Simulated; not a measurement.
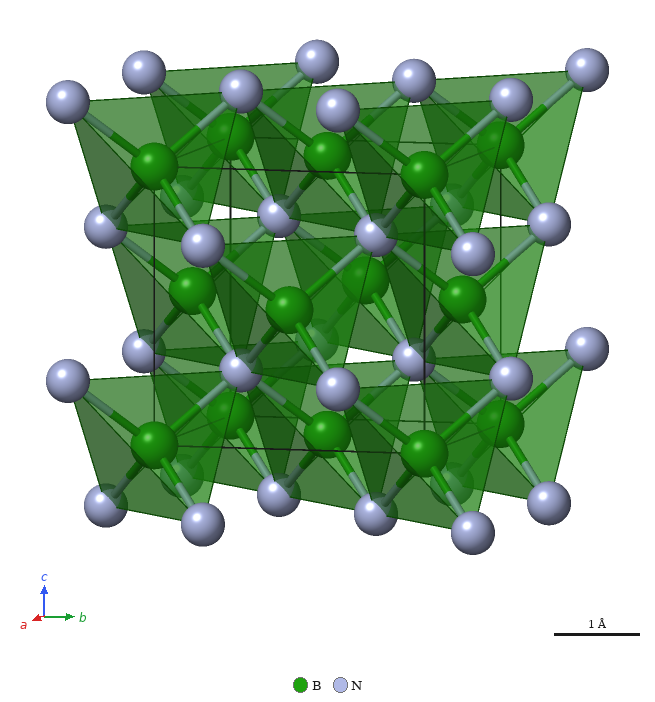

*The structure as given in the input (polyhedral view of the cell 4 times as large as that of the calculation, set on its symmetry axes, seen slightly off an axis; polyhedra are completed across the faces of the cell).*

## BN: geometry relaxation

System: BN (F-43m, 2 atoms in the cell).
Method: DFT PBE, scalar-relativistic, plane waves, PAW, no spin polarisation.

The structure derives from an entry of the Crystallography Open Database.

### Output
```
Engine: dft, x86_64-unknown-linux-gnu
Pseudopotentials: kind: paw
Pseudopotential: B, paw, valence charge 3, recommended cutoff 420 eV (normal), B.paw
Pseudopotential: N, paw, valence charge 5, recommended cutoff 420 eV (normal), N.paw
Functional definition: PBE
  parameter kappa = 0.804
  parameter beta = 0.06672455060314922
  exchange = pbe_x(kappa = kappa, mu = beta*pi^2/3)
  correlation = pbe_c(beta = beta)
Crystal: 2 atoms, lattice volume = 9.119 Å³
Basis set: ecut = 420 eV, 169 PW (Γ), exchange–correlation on 32×32×32 points (8 copies of the dense FFT grid, shifted against one another)
Bands: 8, of which v1, the nominal top of the filled ones, is band 4 counted from 1 (3 counted from 0)
Symmetry: 24 space group operations
Space group: F-43m (ITA 216), of the structure as read, at distance tolerance 2.1e-5 Å
k-points: 72 of 1728 (time reversal used)
Non-local potential: B, projectors of the file, l = 0: 2, l = 1: 2, l = 2: 1
Non-local potential: N, projectors of the file, l = 0: 2, l = 1: 2, l = 2: 1
PAW form: soft (Blöchl's): semilocal exchange-correlation on the pseudo side does not see the compensation charge
PAW one-centre angular grid: B, 110 points (default); XC on 64 Gauss nodes
PAW one-centre angular grid: N, 110 points (default); XC on 64 Gauss nodes
Initial density: superposition of atomic densities (neutral atoms: chi_scale 0, normalization atom), corrected by the library's trained network
Initial wavefunctions: pseudopotential atomic-orbital guess
Functional: x = pbe(κ = 0.804, μ = 0.2195149727645171), c = pbe(β = 0.06672455060314922)
SCF iter   1: F=—  HF=-541.137592 eV  |F-HF|=—  |Δ(HF+E_count)|=         —  Δρ=9.98e-3  dr2=4.07e-3  ethr=1.77e-3  ⟨swp⟩=3.9  Hψ=3254  notcnv=0  defer=113
preconditioner: auto → none  [insulator: Δε(μ)=4.649 eV  Ē_g=23.963 eV  n_scr=0 (ndim 8)  ℏωp=34.8 eV  f_vac=0.000  ε∞_Penn≈3.1]
SCF iter   2: F=—  HF=-541.138392 eV  |F-HF|=—  |Δ(HF+E_count)|=   7.99e-4  Δρ=3.52e-3  dr2=4.62e-4  ethr=5.09e-5  ⟨swp⟩=2.2  Hψ=1343  notcnv=0  defer=141
SCF iter   3: F=—  HF=-541.138982 eV  |F-HF|=—  |Δ(HF+E_count)|=   5.90e-4  Δρ=1.67e-3  dr2=8.54e-5  ethr=5.77e-6  ⟨swp⟩=3.0  Hψ=970  notcnv=0  defer=141
SCF iter   4: F=—  HF=-541.139161 eV  |F-HF|=—  |Δ(HF+E_count)|=   1.80e-4  Δρ=6.23e-5  dr2=9.78e-8  ethr=1.25e-9  ⟨swp⟩=8.9  Hψ=4654  notcnv=0
iter 5 did not close the SCF: its close was put off for the readings that it lacked (scf_convergence_deferred on its scf_iter line)
SCF iter   5: F=-541.139161 eV  HF=-541.139161 eV  |F-HF|=2.49e-10  |Δ(HF+E_count)|=   3.09e-7  Δρ=6.53e-6  dr2=1.95e-9  ethr=1.22e-9  ⟨swp⟩=2.1  Hψ=853  notcnv=0
SCF iter   6: F=-541.139161 eV  HF=-541.139161 eV  |F-HF|=1.36e-12  |Δ(HF+E_count)|=  3.85e-10  Δρ=3.15e-7  dr2=3.44e-12  ethr=2.44e-11  ⟨swp⟩=5.0  Hψ=3392  notcnv=0
SCF 1 converged in 6 iterations: F = -541.139161 eV  dr2 = 3.44e-12
  greatest PAW one-centre occupation: 0.818 electrons in one spin orbital (limit 2), on the N atom at site 1 (counted from 0), in its partial waves of l = 0
relax step   1: F+E_penalty+E_count = -541.13916146 eV  Δ(F+E_penalty+E_count) = +0.000e0 eV  max|allowed force component| = 2.995e-16 eV/Å  Δτ_max = 0.0000 Å  P = +160.554 GPa  Ω = 9.119 Å³  (6 SCF iters, accepted)
Crystal: 2 atoms, lattice volume = 9.108 Å³
Initial density: handed on by an earlier stage of this run
Initial wavefunctions: those handed on with the density
iter 1 solved again at ethr=1.56e-7 eV; its pass at ethr=3.10e-3 eV (dr2=1.24e-5 eV) is discarded
SCF iter   1: F=—  HF=-541.128137 eV  |F-HF|=—  |Δ(HF+E_count)|=         —  Δρ=4.22e-4  dr2=1.22e-5  ethr=1.56e-7  ⟨swp⟩=1.0  Hψ=3833  notcnv=0
preconditioner: auto → none  [insulator: Δε(μ)=4.720 eV  Ē_g=24.012 eV  n_scr=0 (ndim 8)  ℏωp=34.8 eV  f_vac=0.000  ε∞_Penn≈3.1]
SCF iter   2: F=—  HF=-541.128129 eV  |F-HF|=—  |Δ(HF+E_count)|=   8.82e-6  Δρ=1.35e-4  dr2=1.09e-6  ethr=1.52e-7  ⟨swp⟩=2.2  Hψ=869  notcnv=0
SCF iter   3: F=-541.128128 eV  HF=-541.128128 eV  |F-HF|=1.62e-8  |Δ(HF+E_count)|=   1.98e-7  Δρ=4.15e-5  dr2=1.13e-7  ethr=2.50e-9  ⟨swp⟩=9.4  Hψ=3972  notcnv=0
SCF 2 converged in 3 iterations: F = -541.128128 eV  dr2 = 1.13e-7
relax step   2: F+E_penalty+E_count = -541.12812829 eV  Δ(F+E_penalty+E_count) = +1.103e-2 eV  max|allowed force component| = 4.366e-17 eV/Å  Δτ_max = 0.0000 Å  P = +161.643 GPa  Ω = 9.108 Å³  energy of the carried Pulay correction = +7.372e-5 eV  (3 SCF iters, dr2 threshold 2.00e-7 eV, accepted)
Crystal: 2 atoms, lattice volume = 9.104 Å³
iter 1 solved again at ethr=2.70e-8 eV; its pass at ethr=3.10e-3 eV (dr2=2.16e-6 eV) is discarded
SCF iter   1: F=—  HF=-541.124513 eV  |F-HF|=—  |Δ(HF+E_count)|=         —  Δρ=1.74e-4  dr2=2.12e-6  ethr=2.70e-8  ⟨swp⟩=1.0  Hψ=3833  notcnv=0
preconditioner: auto → none  [insulator: Δε(μ)=4.719 eV  Ē_g=24.018 eV  n_scr=0 (ndim 8)  ℏωp=34.8 eV  f_vac=0.000  ε∞_Penn≈3.1]
SCF iter   2: F=—  HF=-541.124508 eV  |F-HF|=—  |Δ(HF+E_count)|=   5.74e-6  Δρ=6.23e-5  dr2=2.22e-7  ethr=2.65e-8  ⟨swp⟩=2.1  Hψ=857  notcnv=0
SCF iter   3: F=-541.124508 eV  HF=-541.124508 eV  |F-HF|=1.79e-9  |Δ(HF+E_count)|=   1.74e-8  Δρ=1.89e-5  dr2=2.27e-8  ethr=2.50e-9  ⟨swp⟩=8.0  Hψ=3593  notcnv=0
SCF 3 converged in 3 iterations: F = -541.124508 eV  dr2 = 2.27e-8
relax step   3: F+E_penalty+E_count = -541.12450770 eV  Δ(F+E_penalty+E_count) = +3.621e-3 eV  max|allowed force component| = 2.660e-17 eV/Å  Δτ_max = 0.0000 Å  P = +162.003 GPa  Ω = 9.104 Å³  energy of the carried Pulay correction = +9.782e-5 eV  (3 SCF iters, dr2 threshold 2.00e-7 eV, accepted)
Initial wavefunctions: pseudopotential atomic-orbital guess (no wavefunctions were taken with the density)
iter 1 solved again at ethr=3.11e-9 eV; its pass at ethr=3.10e-3 eV (dr2=2.49e-7 eV) is discarded
SCF iter   1: F=—  HF=-541.124348 eV  |F-HF|=—  |Δ(HF+E_count)|=         —  Δρ=2.97e-5  dr2=2.55e-8  ethr=3.11e-9  ⟨swp⟩=3.0  Hψ=5015  notcnv=0  defer=124
preconditioner: auto → none  [insulator: Δε(μ)=4.718 eV  Ē_g=24.018 eV  n_scr=0 (ndim 8)  ℏωp=34.8 eV  f_vac=0.000  ε∞_Penn≈3.1]
SCF iter   2: F=—  HF=-541.124343 eV  |F-HF|=—  |Δ(HF+E_count)|=   5.20e-6  Δρ=1.51e-5  dr2=5.31e-9  ethr=3.19e-10  ⟨swp⟩=1.0  Hψ=576  notcnv=0  defer=123
SCF iter   3: F=—  HF=-541.124343 eV  |F-HF|=—  |Δ(HF+E_count)|=   3.87e-9  Δρ=3.55e-6  dr2=7.60e-10  ethr=6.64e-11  ⟨swp⟩=2.0  Hψ=863  notcnv=0  defer=123
SCF iter   4: F=-541.124343 eV  HF=-541.124343 eV  |F-HF|=1.48e-12  |Δ(HF+E_count)|=  1.92e-10  Δρ=4.01e-7  dr2=3.79e-12  ethr=1.00e-12  ⟨swp⟩=7.1  Hψ=3638  notcnv=0
SCF 4 converged in 4 iterations: F = -541.124343 eV  dr2 = 3.79e-12
relax step   4: F+E_penalty+E_count = -541.12434327 eV  Δ(F+E_penalty+E_count) = +1.644e-4 eV  max|allowed force component| = 8.703e-17 eV/Å  Δτ_max = 0.0000 Å  P = +161.983 GPa  Ω = 9.104 Å³  stress off target by 1.71e-2 GPa  SCF on the basis re-selected at this cell (its energy is not comparable with the rows above)  (4 SCF iters)
```

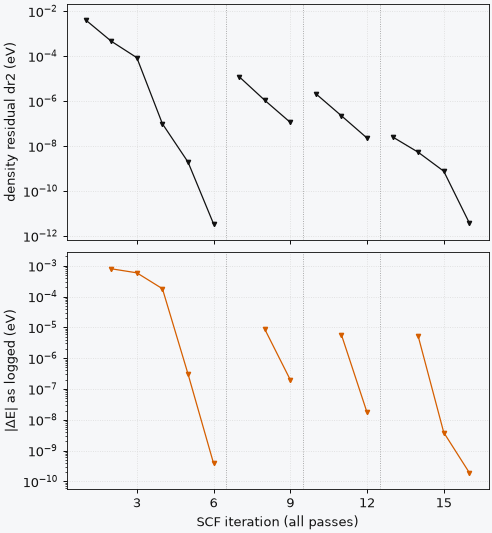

*Convergence of the self-consistent field: density residual dr2 and size of the energy change against the SCF iteration. The dotted lines part the SCF passes of the relaxation: geometry steps, rejected trials and re-solves on a re-selected basis.*

The passes take 6, 3, 3 and 4 iterations.

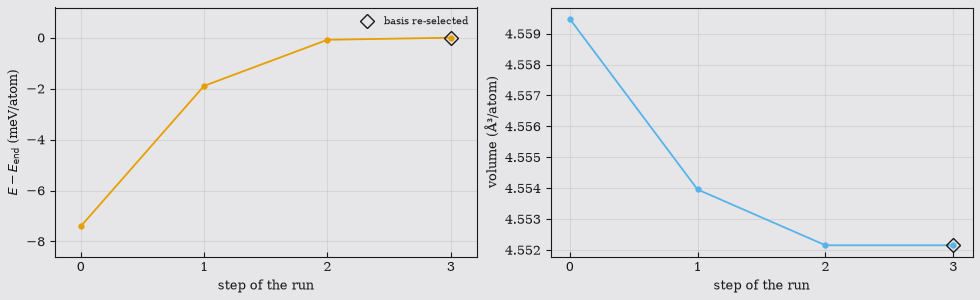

*Progress of the relaxation, step by step (the first geometry is step 0 here and step 1 in the log).*

No atom moves by more than 0.005 Å relative to the cell. The volume changes by −0.2 %, with a = b = c 3.316 → 3.315 Å (−0.1 %). The space group stays F-43m (No. 216). After 2 geometry steps the energy has risen by 7.3 meV per atom. With the target pressure of 162 GPa, the enthalpy E + pV changes by −0.1 meV per atom. All forces vanish by symmetry, so only the cell relaxes. Pressure: 160.55 GPa at the start and 161.98 GPa at the end. A last SCF at the same geometry on a re-selected plane-wave basis shifts the energy by +0.1 meV per atom.

```
basis re-selected at this cell: Δ(F+E_penalty+E_count) = +1.644e-4 eV, ΔP = -0.020 GPa vs the last step (what re-selecting the basis moved, of the pressure what is left beyond the Pulay correction that the steps carried, after the strain that the cell walked since its last selection, with what the two solves' SCF thresholds leave and, on support functions, any second-order correction that the steps lacked; it is no measure of the basis error at this ecutwfc). This SCF's stress stands 1.71e-2 GPa from its target on what of the cell is left free (relax.cell.stress_tol is 8.10e-2 GPa) and its largest allowed force component is 8.70e-17 eV/Å (relax.f_tol is 2.00e-3 eV/Å): within both
SCF converged after 4 iterations
Free energy (F): -541.124343 eV
Harris-Foulkes:  -541.124343 eV  (|F-HF|=1.48e-12)
Internal energy: -541.124343 eV  (E = F + TS)
E sigma→0 (E₀):  -541.124343 eV
Fermi energy:    15.865901 eV
--- Per-component energies (eV) ---
  E_band       = 52.174542
  E_kinetic    = 202.788445
  E_local      = -149.653896  (includes V_loc(G=0)·N_el)
  E_nonlocal   = 59.690024
  E_hartree    = 42.636847
  E_xc         = -97.451101
  E_vxc        = -121.466799  (∫ρ·V_xc dr)
  E_paw        = -208.274026  (= ΣΔE_a)
  E_vpaw       = -24.457038  (= ΣTr[D̂ρ^β])
  E_aug_tail   = 0.000113  (compensation charges beyond the density's cutoff)
  E_ewald      = -390.860750
  E_smearing   = -0.000000  (= −TS)
  E_closure    = 0.000000  (closes the sum)
  Σ components = -541.124343   (vs F -541.124343, Δ=0.00e0)
--- Forces (eV/Å), atoms counted from 1 ---
  atom   1  B      0.00000000    -0.00000000    -0.00000000
  atom   2  N     -0.00000000    -0.00000000    -0.00000000
  max |Σ_I F_I| component: 1.34e-16 eV/Å
--- Stress (GPa, compression-positive) ---
      161.982900       0.000000      -0.000000
        0.000000     161.982900       0.000000
       -0.000000       0.000000     161.982900
  P = ⅓ Tr σ = 161.9829 GPa (1619.829 kbar)
--- Band table (eV; the first three rows and the last of 72) ---
  k-point 0: bands = ["-7.6349", "15.8659", "15.8659", "15.8659", "25.9517", "25.9517", "25.9517", "30.7417"]
  k-point 1: bands = ["-7.4294", "14.7632", "15.6249", "15.6249", "26.3160", "26.3160", "26.4692", "31.1864"]
  k-point 2: bands = ["-6.8176", "12.2276", "15.0481", "15.0481", "27.1376", "27.1376", "27.4193", "32.2233"]
  k-point 71: bands = ["0.2344", "6.6879", "7.0599", "7.2921", "26.6145", "31.9435", "32.5259", "34.9416"]
--- Relaxed structure (3 steps of the walk, 3 accepted, 1 SCFs on fresh bases) ---
  F+E_penalty+E_count = -541.12434327 eV   max|allowed force component| = 8.703e-17 eV/Å   (the final SCF, on the basis selected at the relaxed cell)
  cell:  # Å, volume = 9.1043 Å³
    - [-5.35014063454037e-34, 1.6573172282231963, 1.6573172282231963]
    - [1.6573172282231963, 2.3566095652142102e-33, 1.6573172282231963]
    - [1.6573172282231963, 1.6573172282231963, 5.795985687418733e-34]
  atoms:
    - { symbol: B, position: [-2.5285821177993366e-34, 1.754279459717243e-34, 2.310809495213748e-34] }
    - { symbol: N, position: [0.24999999999999997, 0.24999999999999997, 0.24999999999999997] }
```

### Trajectory as extended XYZ (Å, eV, eV/Å), 4 frames, from step=1 to step=4
```
2
Lattice="0.0000 1.6582 1.6582 1.6582 0.0000 1.6582 1.6582 1.6582 0.0000" Properties=species:S:1:pos:R:3:forces:R:3 step=1 energy=-541.13916 pressure_GPa=160.55
B     0.0000    0.0000    0.0000    0.0000   0.0000   0.0000
N     0.8291    0.8291    0.8291    0.0000   0.0000   0.0000
2
Lattice="0.0000 1.6575 1.6575 1.6575 0.0000 1.6575 1.6575 1.6575 0.0000" Properties=species:S:1:pos:R:3:forces:R:3 step=2 energy=-541.12813 pressure_GPa=161.64
B     0.0000    0.0000    0.0000    0.0000   0.0000   0.0000
N     0.8288    0.8288    0.8288    0.0000   0.0000   0.0000
2
Lattice="0.0000 1.6573 1.6573 1.6573 0.0000 1.6573 1.6573 1.6573 0.0000" Properties=species:S:1:pos:R:3:forces:R:3 step=3 energy=-541.12451 pressure_GPa=162.00
B     0.0000    0.0000    0.0000    0.0000   0.0000   0.0000
N     0.8287    0.8287    0.8287    0.0000   0.0000   0.0000
2
Lattice="0.0000 1.6573 1.6573 1.6573 0.0000 1.6573 1.6573 1.6573 0.0000" Properties=species:S:1:pos:R:3:forces:R:3 step=4 energy=-541.12434 pressure_GPa=161.98
B     0.0000    0.0000    0.0000    0.0000   0.0000   0.0000
N     0.8287    0.8287    0.8287    0.0000   0.0000   0.0000
```

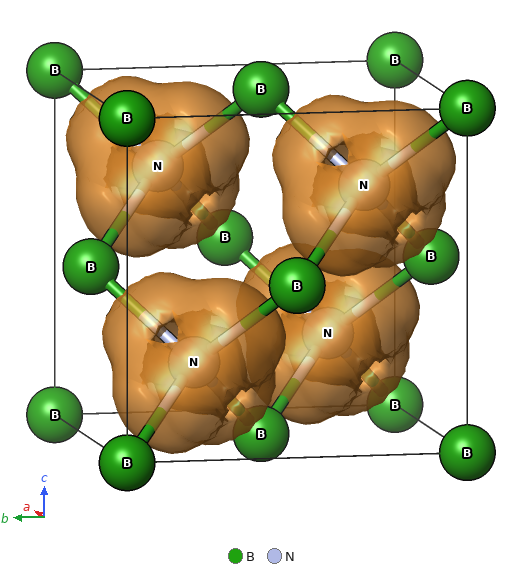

*Isosurface of the electron localisation function at 0.7 (orange), seen at an oblique angle. Core shells and regions of very low density are left out. Sticks mark near contacts. The outline is the cell set on symmetry axes.*

Values along the shortest contacts: B–N (1.44 Å): the ELF peaks at about 0.95 between the atoms (a shared but strongly polarised pair). Core electrons are frozen (PAW), so the fields are smoothed inside the atomic spheres.

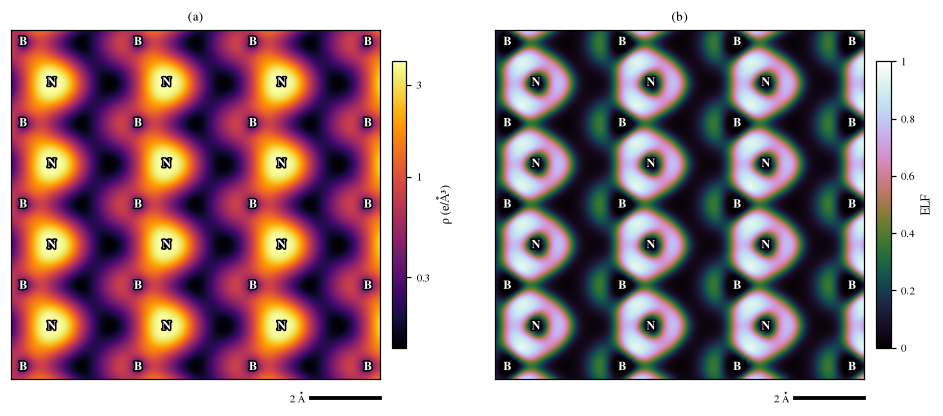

*(a) valence electron density; (b) electron localisation function on the (110) plane of the conventional cell.*

The section cuts through B and N sites. Away from the nuclei the density in this plane falls to 0.13 e/Å³ at its lowest.

This output came from the following input.

### Input file
```yaml
crystal:
  lattice:
    - [0.0, 1.6582059778, 1.6582059778]
    - [1.6582059778, 0.0, 1.6582059778]
    - [1.6582059778, 1.6582059778, 0.0]
  atoms:
    - { symbol: B, position: [0.0, 0.0, 0.0] }
    - { symbol: "N", position: [0.25, 0.25, 0.25] }
basis:
  ecutwfc: 420
kpoints:
  mp_grid: { grid: [12, 12, 12] }
hamiltonian:
  xc: pbe
scf:
  occupations: { method: fixed }
output:
  forces: true
  stress: true
  eigenvalues: true
  write_density: true
  write_potential: true
  elf: true
  volumetric_format: npy
relax:
  adjacent_minimum: "off"
  f_tol: 0.002
  max_steps: 60
  cell: { stress_tol: 0.081, p_target: 162.0 }
```

Command:
```bash
dft run input.yaml --threads 1 --pin off --max-ram 2560MiB --backend cpu --events-out ev --progress --plain --runs-dir out
```

### Results in brief

| quantity | value |
| --- | --- |
| outcome | converged |
| space group (tolerance 0.01 Å) | F-43m (216) |
| electrons treated | 8 |
| free energy | −541.1243 eV |
| Fermi energy | 15.866 eV |
| gap on the k-point mesh | 4.72 eV |
| pressure | 161.98 GPa |
| final volume | 9.10 Å³ |
| largest force (length of the vector) at the end | under 0.001 eV/Å |
| final cell | a = 2.344 Å, b = 2.344 Å, c = 2.344 Å, α = 60.00°, β = 60.00°, γ = 60.00° |
| hardware | 1 thread of Intel Xeon (Sapphire Rapids), 192 GiB of memory available, shared host |
| wall time | 4.2 s |
| peak memory | 0.32 GiB |

The cell was relaxed to the target pressure of the input; what is minimised is then the enthalpy E + pV.
